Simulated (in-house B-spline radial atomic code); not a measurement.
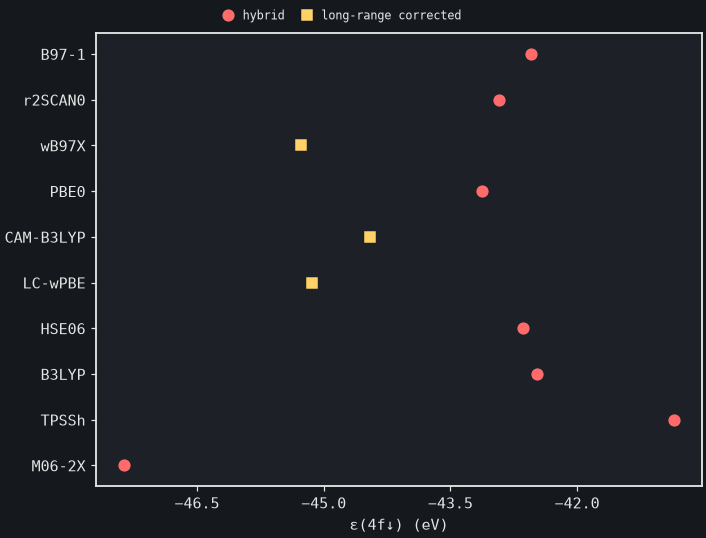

System: the Tm³⁺ ion, configuration [Xe] 4f12 (high spin). All runs are non-relativistic, spin-polarised and spherical, computed with an in-house B-spline radial code. The plot shows the eigenvalue (eV) of the 4f down orbital by 10 methods.

Rank the methods.

The deepest is M06-2X (−47.4) and the shallowest TPSSh (−40.8), a spread of 6.52 eV. In order (eV): M06-2X (−47.4), wB97X (−45.3), LC-wPBE (−45.1), CAM-B3LYP (−44.5), PBE0 (−43.1), r2SCAN0 (−42.9), HSE06 (−42.6), B97-1 (−42.5), B3LYP (−42.5), TPSSh (−40.8).

Run times: 10 timed runs behind this needed 0.4 to 3.1 s of wall time each (median 0.54 s), on one thread (processor not recorded).
